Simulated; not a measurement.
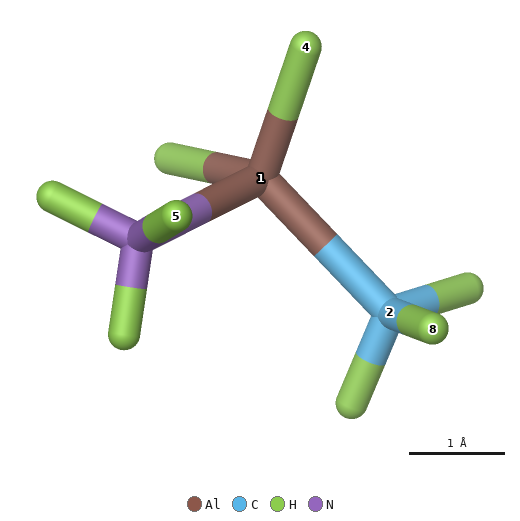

Figure 1. The starting structure (stick view, seen at a tilt; atoms are numbered from 1 in the order of the input). Sticks mark near contacts. Bond lengths as drawn: Al–C 1.97 Å, Al–H 1.60 to 1.63 Å, Al–N 2.04 Å, C–H 1.10 Å and H–N 1.01 to 1.03 Å.

## Geometry relaxation, with input and output: CH8AlN (part 1 of 2)

The run: geometry relaxation of CH8AlN. Method and program: RKS PBE0-D4/def2-TZVP.

Figures and captions count atoms from 1; the log counts them from 0 in places.

Output:
```
Functional definition: PBE0
  name "PBE0"
  cite "Adamo & Barone, J. Chem. Phys. 110, 6158 (1999) doi:10.1063/1.478522"
  cite "Perdew, Burke & Ernzerhof, Phys. Rev. Lett. 77, 3865 (1996) doi:10.1103/PhysRevLett.77.3865"
  parent pbe
  parameter a = 0.25
  parameter kappa = 0.804
  parameter beta = 0.06672455060314922
  exchange = (1 - a)*pbe_x(kappa = kappa, mu = beta*pi^2/3) + a*exact_x
  correlation = pbe_c(beta = beta)
966 factors; their error is unknown
mean field evaluation 1: about -9240.1593 eV, gradient 6.9e1 eV
mean field evaluation 2: about -9235.1219 eV, gradient 7.9e1 eV
mean field evaluation 4: about -9249.9998 eV, gradient 1.9e0 eV
mean field evaluation 8: about -9250.0083 eV, gradient 1.5e-2 eV
mean field evaluation 16: about -9250.0137 eV, gradient 6.9e-5 eV
mean field -9250.01371952 eV, -339.9317343080 hartree, gradient 6.9e-5 eV, S^2 0.000000; 0 other end points of the search recorded, 0 dependent functions left out
the calculation of the forces begins
reference -9250.01375525 eV, -339.9317356210 hartree; 17, 17 occupied and 130, 130 virtual orbitals, 966 factors
relax step   1: F+E_penalty+E_count = -9250.14798058 eV  Δ(F+E_penalty+E_count) = +0.000e0 eV  max|allowed force component| = 4.653e-1 eV/Å  Δτ_max = 0.0000 Å  (24 SCF iters, accepted)
these checks for a lower state are left out or cut short: starts, cluster_reference, orbital_swaps, neighbouring_geometries, increment
966 factors; their error is unknown
mean field -9250.03227113 eV, -339.9324160671 hartree, gradient 8.4e-6 eV, S^2 0.000000; 0 other end points of the search recorded, 0 dependent functions left out
the calculation of the forces begins
reference -9250.03230679 eV, -339.9324173776 hartree; 17, 17 occupied and 130, 130 virtual orbitals, 966 factors
relax step   2: F+E_penalty+E_count = -9250.16696538 eV  Δ(F+E_penalty+E_count) = -1.898e-2 eV  max|allowed force component| = 2.194e-1 eV/Å  Δτ_max = 0.0557 Å  (28 SCF iters, accepted)
these checks for a lower state are left out or cut short: starts, cluster_reference, orbital_swaps, neighbouring_geometries, increment
966 factors; their error is unknown
mean field -9250.03831720 eV, -339.9326382560 hartree, gradient 8.3e-6 eV, S^2 0.000000; 0 other end points of the search recorded, 0 dependent functions left out
the calculation of the forces begins
reference -9250.03835293 eV, -339.9326395692 hartree; 17, 17 occupied and 130, 130 virtual orbitals, 966 factors
relax step   3: F+E_penalty+E_count = -9250.17264484 eV  Δ(F+E_penalty+E_count) = -5.679e-3 eV  max|allowed force component| = 5.813e-2 eV/Å  Δτ_max = 0.0534 Å  (28 SCF iters, accepted)
these checks for a lower state are left out or cut short: starts, cluster_reference, orbital_swaps, neighbouring_geometries, increment
966 factors; their error is unknown
mean field evaluation 32: about -9250.0343 eV, gradient 1.8e-2 eV
mean field -9250.04060038 eV, -339.9327221613 hartree, gradient 8.3e-6 eV, S^2 0.000000; 0 other end points of the search recorded, 0 dependent functions left out
the calculation of the forces begins
reference -9250.04063617 eV, -339.9327234765 hartree; 17, 17 occupied and 130, 130 virtual orbitals, 966 factors
relax step   4: F+E_penalty+E_count = -9250.17475617 eV  Δ(F+E_penalty+E_count) = -2.111e-3 eV  max|allowed force component| = 7.551e-2 eV/Å  Δτ_max = 0.0615 Å  (28 SCF iters, accepted)
these checks for a lower state are left out or cut short: starts, cluster_reference, orbital_swaps, neighbouring_geometries, increment
966 factors; their error is unknown
mean field -9250.04202659 eV, -339.9327745734 hartree, gradient 8.1e-6 eV, S^2 0.000000; 0 other end points of the search recorded, 0 dependent functions left out
the calculation of the forces begins
reference -9250.04206238 eV, -339.9327758889 hartree; 17, 17 occupied and 130, 130 virtual orbitals, 966 factors
relax step   5: F+E_penalty+E_count = -9250.17615112 eV  Δ(F+E_penalty+E_count) = -1.395e-3 eV  max|allowed force component| = 8.095e-2 eV/Å  Δτ_max = 0.0689 Å  (27 SCF iters, accepted)
these checks for a lower state are left out or cut short: starts, cluster_reference, orbital_swaps, neighbouring_geometries, increment
966 factors; their error is unknown
mean field -9250.04284880 eV, -339.9328047891 hartree, gradient 8.0e-6 eV, S^2 0.000000; 0 other end points of the search recorded, 0 dependent functions left out
the calculation of the forces begins
reference -9250.04288457 eV, -339.9328061035 hartree; 17, 17 occupied and 130, 130 virtual orbitals, 966 factors
relax step   6: F+E_penalty+E_count = -9250.17703230 eV  Δ(F+E_penalty+E_count) = -8.812e-4 eV  max|allowed force component| = 4.270e-2 eV/Å  Δτ_max = 0.0441 Å  (28 SCF iters, accepted)
these checks for a lower state are left out or cut short: starts, cluster_reference, orbital_swaps, neighbouring_geometries, increment
966 factors; their error is unknown
mean field -9250.04326837 eV, -339.9328202080 hartree, gradient 8.0e-6 eV, S^2 0.000000; 0 other end points of the search recorded, 0 dependent functions left out
the calculation of the forces begins
reference -9250.04330411 eV, -339.9328215213 hartree; 17, 17 occupied and 130, 130 virtual orbitals, 966 factors
relax step   7: F+E_penalty+E_count = -9250.17749816 eV  Δ(F+E_penalty+E_count) = -4.659e-4 eV  max|allowed force component| = 3.645e-2 eV/Å  Δτ_max = 0.0393 Å  (28 SCF iters, accepted)
these checks for a lower state are left out or cut short: starts, cluster_reference, orbital_swaps, neighbouring_geometries, increment
966 factors; their error is unknown
mean field evaluation 64: about -9250.0434 eV, gradient 7.9e-6 eV
mean field -9250.04344909 eV, -339.9328268494 hartree, gradient 7.9e-6 eV, S^2 0.000000; 0 other end points of the search recorded, 0 dependent functions left out
the calculation of the forces begins
reference -9250.04348481 eV, -339.9328281620 hartree; 17, 17 occupied and 130, 130 virtual orbitals, 966 factors
relax step   8: F+E_penalty+E_count = -9250.17767443 eV  Δ(F+E_penalty+E_count) = -1.763e-4 eV  max|allowed force component| = 2.840e-2 eV/Å  Δτ_max = 0.0296 Å  (28 SCF iters, accepted)
these checks for a lower state are left out or cut short: starts, cluster_reference, orbital_swaps, neighbouring_geometries, increment
966 factors; their error is unknown
mean field -9250.04335984 eV, -339.9328235695 hartree, gradient 7.9e-6 eV, S^2 0.000000; 0 other end points of the search recorded, 0 dependent functions left out
the calculation of the forces begins
reference -9250.04339555 eV, -339.9328248819 hartree; 17, 17 occupied and 130, 130 virtual orbitals, 966 factors
relax step   9: F+E_penalty+E_count = -9250.17761686 eV  Δ(F+E_penalty+E_count) = +5.757e-5 eV  max|allowed force component| = 2.329e-2 eV/Å  Δτ_max = 0.0186 Å  (28 SCF iters, rejected (line search))
these checks for a lower state are left out or cut short: starts, cluster_reference, orbital_swaps, neighbouring_geometries, increment
966 factors; their error is unknown
mean field -9250.04348073 eV, -339.9328280120 hartree, gradient 7.9e-6 eV, S^2 0.000000; 0 other end points of the search recorded, 0 dependent functions left out
the calculation of the forces begins
reference -9250.04351644 eV, -339.9328293243 hartree; 17, 17 occupied and 130, 130 virtual orbitals, 966 factors
relax step  10: F+E_penalty+E_count = -9250.17769877 eV  Δ(F+E_penalty+E_count) = -2.434e-5 eV  max|allowed force component| = 2.989e-2 eV/Å  Δτ_max = 0.0091 Å  (29 SCF iters, accepted)
these checks for a lower state are left out or cut short: starts, cluster_reference, orbital_swaps, neighbouring_geometries, increment
966 factors; their error is unknown
mean field -9250.04349624 eV, -339.9328285821 hartree, gradient 7.9e-6 eV, S^2 0.000000; 0 other end points of the search recorded, 0 dependent functions left out
the calculation of the forces begins
reference -9250.04353195 eV, -339.9328298944 hartree; 17, 17 occupied and 130, 130 virtual orbitals, 966 factors
relax step  11: F+E_penalty+E_count = -9250.17772367 eV  Δ(F+E_penalty+E_count) = -2.490e-5 eV  max|allowed force component| = 2.644e-3 eV/Å  Δτ_max = 0.0069 Å  (29 SCF iters, accepted)
966 factors; their error is unknown
mean field evaluation 96: about -9250.0377 eV, gradient 1.4e-2 eV
```

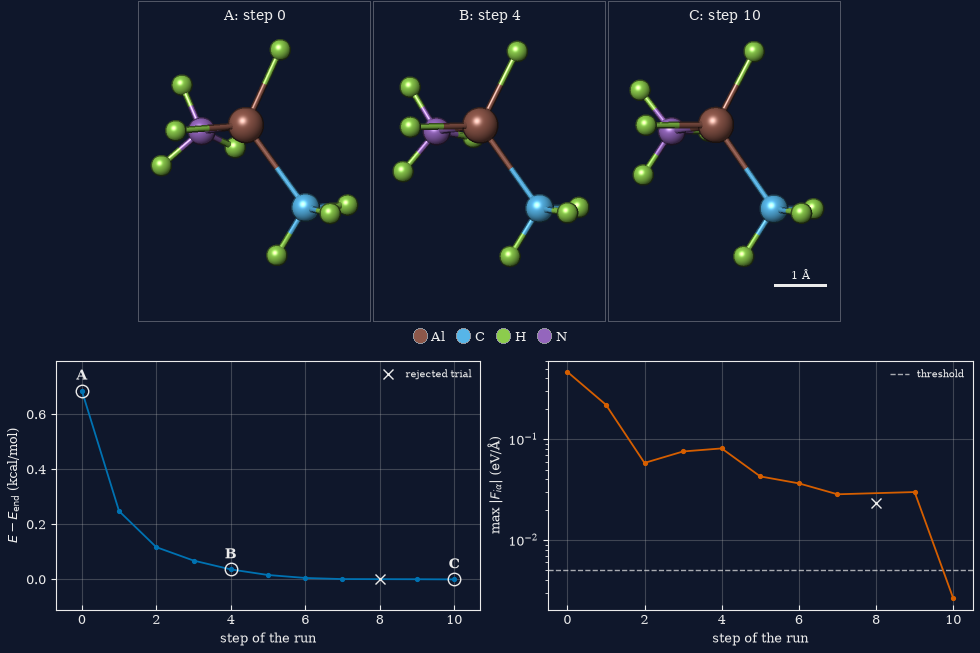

Figure 2. Frames of the relaxation (ball-and-stick view, seen at a tilt) above the curves, on which the letters mark them (the first geometry is step 0 here and step 1 in the log).

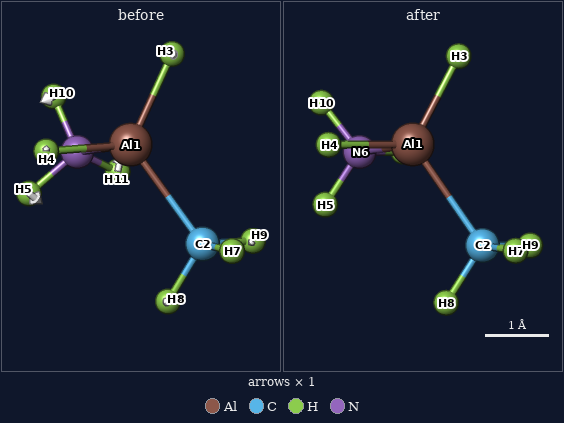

Figure 3. Before (left) and after (right) the relaxation, at one scale (ball-and-stick view, seen at a tilt). The white arrows give the displacements, at true length. H5 moves most after the best rigid fit: 0.34 Å. By element the largest moves are H 0.34 Å, C 0.05 Å, Al 0.04 Å, N 0.01 Å. Distances before and after: Al1–N6 2.040 → 2.066 Å, Al1–H4 1.630 → 1.608 Å, H5–N6 1.026 → 1.015 Å, Al1–H3 1.603 → 1.608 Å. Among the angles that change: Al1–N6–H5 107.1° → 111.4°, H3–Al1–N6 102.2° → 98.3°, C2–Al1–H4 114.9° → 117.8°. The energy falls by 0.69 kcal/mol in 10 geometry steps. The largest force component goes from 0.47 to 0.0026 eV/Å. The line search rejected the trial step at point 8 (counted from 0) and went back. (Atoms are counted from 1 in the order of the input.)

```
mean field -9250.04349624 eV, -339.9328285821 hartree, gradient 3.1e-5 eV, S^2 0.000000; 1 other end points of the search recorded, 0 dependent functions left out
the calculation of the forces begins
reference -9250.04353195 eV, -339.9328298944 hartree; 17, 17 occupied and 130, 130 virtual orbitals, 966 factors
Total energy: -9250.17775938 eV, -339.9377626615 hartree
Atom 0 at    -0.563664     0.348058    -0.978582 Å, force    -0.000809    -0.000284     0.001215 eV/Å
Atom 1 at     0.231351    -1.421096    -1.347147 Å, force    -0.000223     0.000659    -0.001002 eV/Å
Atom 2 at    -2.032397     0.645701    -1.561033 Å, force     0.000145     0.000031    -0.000435 eV/Å
Atom 3 at     0.430391     1.605779    -0.855796 Å, force     0.000126    -0.000085    -0.000469 eV/Å
Atom 4 at    -0.246817    -0.006779     1.591642 Å, force    -0.000070    -0.001736     0.000883 eV/Å
Atom 5 at    -1.065093     0.169246     1.017882 Å, force    -0.002374     0.002644     0.000960 eV/Å
Atom 6 at     0.557602    -1.489469    -2.390531 Å, force     0.000152    -0.000370     0.000106 eV/Å
Atom 7 at     1.116516    -1.623949    -0.733900 Å, force     0.000213     0.000150     0.000245 eV/Å
Atom 8 at    -0.475483    -2.243766    -1.191091 Å, force    -0.000052    -0.000065     0.000133 eV/Å
Atom 9 at    -1.496174     1.027133     1.346741 Å, force     0.000754    -0.001970    -0.001445 eV/Å
Atom 10 at    -1.723983    -0.587514     1.169725 Å, force     0.002136     0.001027    -0.000190 eV/Å
Dipole moment:    -0.230207    -0.184405     1.056371 e Å
```

Trajectory as extended XYZ (Å, eV, eV/Å), 11 frames, from step=1 to step=11:
```
11
Properties=species:S:1:pos:R:3:forces:R:3 step=1 energy=-9250.14798
Al   -0.5782    0.3346   -0.9481    0.3696   0.3445  -0.3482
C     0.1885   -1.4354   -1.3561   -0.1068  -0.0829   0.0830
H    -1.9740    0.7616   -1.6095   -0.0972  -0.0722   0.0563
H     0.5094    1.5416   -0.8236   -0.1591  -0.1316   0.0617
H    -0.2064    0.3236    1.5633   -0.4653  -0.1506  -0.1693
N    -1.0670    0.1703    1.0252    0.3609   0.1003   0.2849
H     0.5738   -1.4720   -2.3805   -0.0049   0.0291   0.0122
H     1.0265   -1.6897   -0.6974    0.0143   0.0003  -0.0123
H    -0.5501   -2.2405   -1.2736    0.0122  -0.0436  -0.0150
H    -1.7434    0.8700    1.3115    0.0216   0.0452  -0.0142
H    -1.4469   -0.7409    1.2568    0.0546  -0.0383   0.0609
```

Cost: the PBE0-D4/def2-TZVP relaxation behind this (11 atoms in its input) took 10 s (wall time) on 8 threads of Arm Neoverse V1. Launch command: `dft run in.yaml --threads 8 --pin off --events-out ev --progress --plain --max-ram 19148MiB`. The host was shared, and the program was a development build.
